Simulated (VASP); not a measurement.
# Ca₂Ge: electron bands, by element

Ca₂Ge, cubic, space group Fm3̄m (No. 225), with a = 7.187 Å. An LDA calculation with spin–orbit coupling by VASP (8 × 8 × 8 k-points). The size of the dots shows how much of each state lies on each element, as shares of the weight projected on atoms.

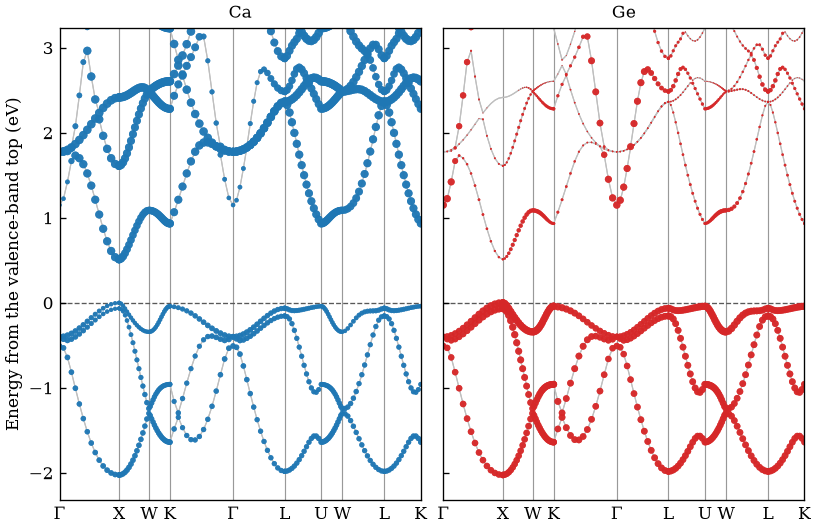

At the valence-band top, at X, 76 % of the weight lies on Ge and 24 % on Ca. At the conduction-band bottom, at X, 94 % of the weight lies on Ca and 6 % on Ge. Both band edges lie at X on this path. The smallest gap on the path, 0.51 eV, is a vertical one to within 0.01 eV. LDA as a rule gives too small a gap, so the measured one is probably larger. The run says nothing on whether this crystal structure is the stable one.

Measured cost: 7.7 min on 4 MPI ranks of AMD EPYC 7R43 (Zen 3), shared host (VASP, SCF and bands, LDA, spin-orbit, Ca2Ge, 3 atoms, k-mesh 8×8×8, cutoff 410 eV).
